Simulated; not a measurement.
The input:

```
crystal:
  lattice:
    - [2.8892777061, 0.0, 0.0]
    - [-1.4446388531, 2.5021878921, 0.0]
    - [0.0, 0.0, 31.91740876]
  atoms:
    - { symbol: V, position: [0.0, 0.0, 0.2976432101], spin: 0.13 }
    - { symbol: F, position: [0.0, 0.0, 0.2435374213] }
    - { symbol: F, position: [0.0, 0.0, 0.3517489988] }
  periodic: [true, true, false]
basis:
  ecutwfc: 420
kpoints:
  mp_grid: { grid: [18, 18, 1] }
  band_path:
    path:
      - [0.0, 0.0, 0.0]
      - [0.5, 0.0, 0.0]
      - [0.33333333, 0.33333333, 0.0]
      - [0.0, 0.0, 0.0]
    npoints: 14
hamiltonian:
  xc: pbe
scf:
  occupations: { method: gaussian, width: 0.1 }
  n_extra_bands: 7
output:
  forces: true
  stress: true
  eigenvalues: true
  populations: true
  dos: { projected: true, de: 0.02, nscf_kmesh: { grid: [22, 22, 1] } }
  bader: true
  write_density: true
  write_potential: true
  elf: true
  volumetric_format: npy
magnetization:
  spin_polarized: true
checkpoint:
  read: start.run
  write: ck
  compress: false
  write_wavefunctions: false
  write_every: 100000
```

Command:
```bash
dft run input.yaml --threads 1 --pin off --max-ram 2048MiB --backend cpu --events-out ev --progress --plain --runs-dir out
```

What does the calculation give for the electronic structure? The path is Γ–M–K–Γ.

A metal: 2 spin-up and 1 spin-down bands cross the Fermi level along this path. Bands cross the Fermi level on every line of the path. At Γ the nearest levels lie 0.13 eV below and 0.09 eV above the Fermi level. The density of states at the Fermi level is about 1.6 per eV and cell (mean within 0.25 eV), or 0.52 per atom.

The structure is an invented one, so it need not be a known or stable phase.

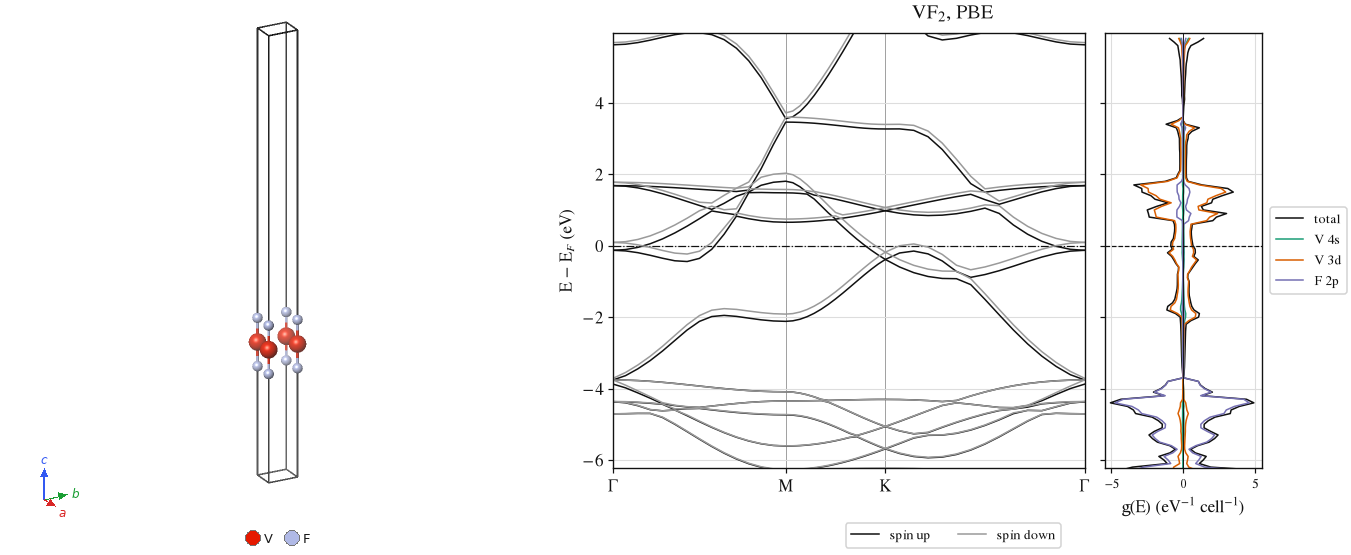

Band structure and density of states, beside the structure. Energies are counted from the Fermi level. The partial curves are projected on Löwdin-orthogonalised atomic shells. Spin-down states are drawn negative.

Cost: the run behind this (3 atoms in its input, 3 SCF iterations) took 76 s of wall time on one thread of Arm Neoverse V1, with a peak memory of 0.61 GiB. The host was shared, so the time is rough. The program was a development build.
